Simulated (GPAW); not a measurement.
# Band structure of SnBr₂

SnBr₂ (space group P3̄m1, No. 164); a = 4.330 Å and c = 6.560 Å. These bands were taken from an LDA calculation by GPAW (a plane-wave cutoff of 450 eV). Dots are the computed points. Zero is the top of the valence band.

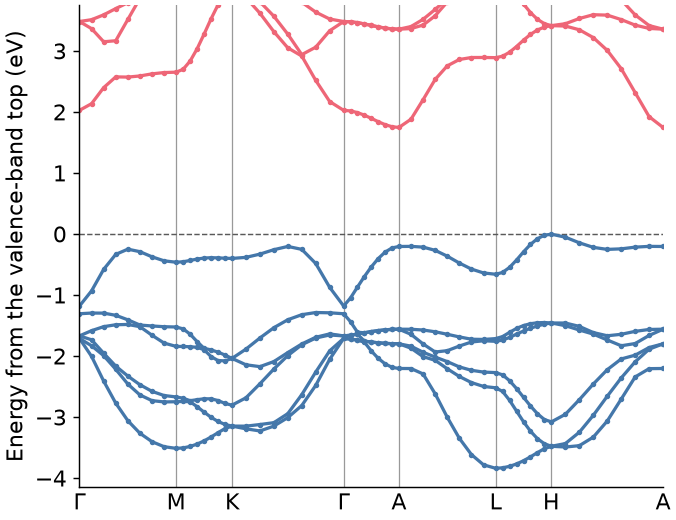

On the lines shown, the highest filled state is at H, the lowest empty one at A. That makes an indirect gap of 1.75 eV. Vertical transitions start at 1.95 eV, at A. The uppermost set of filled bands, six in number, spans 3.8 eV on these lines. LDA as a rule gives too small a gap, so the measured one is probably larger. Spin–orbit coupling is left out; with Sn in the crystal it would split and shift some of these bands, gaps included. The run says nothing on whether this crystal structure is the stable one.

| point | highest filled (eV) | lowest empty (eV) | difference (eV) |
| --- | --- | --- | --- |
| Γ | −1.18 | 2.03 | 3.21 |
| M | −0.46 | 2.65 | 3.11 |
| K | −0.40 | 4.03 | 4.42 |
| A | −0.20 | 1.75 | 1.95 |
| L | −0.66 | 2.89 | 3.55 |
| H | 0.00 | 3.42 | 3.42 |

Some of these levels lie outside the frame of the plot.

Wall times in the study that this comes from, which may hold more runs than are used here (GPAW, LDA, SnBr2, 3 atoms, cutoff 450 eV), all on 4 MPI ranks of Arm Neoverse V1, shared host:

| run | k-mesh | wall time |
| --- | --- | --- |
| SCF | 6×6×4 | 9.7 s |
| bands | – | 22 s |

Each time is that of one step. Some steps read the files of earlier runs, which need not all be listed here.
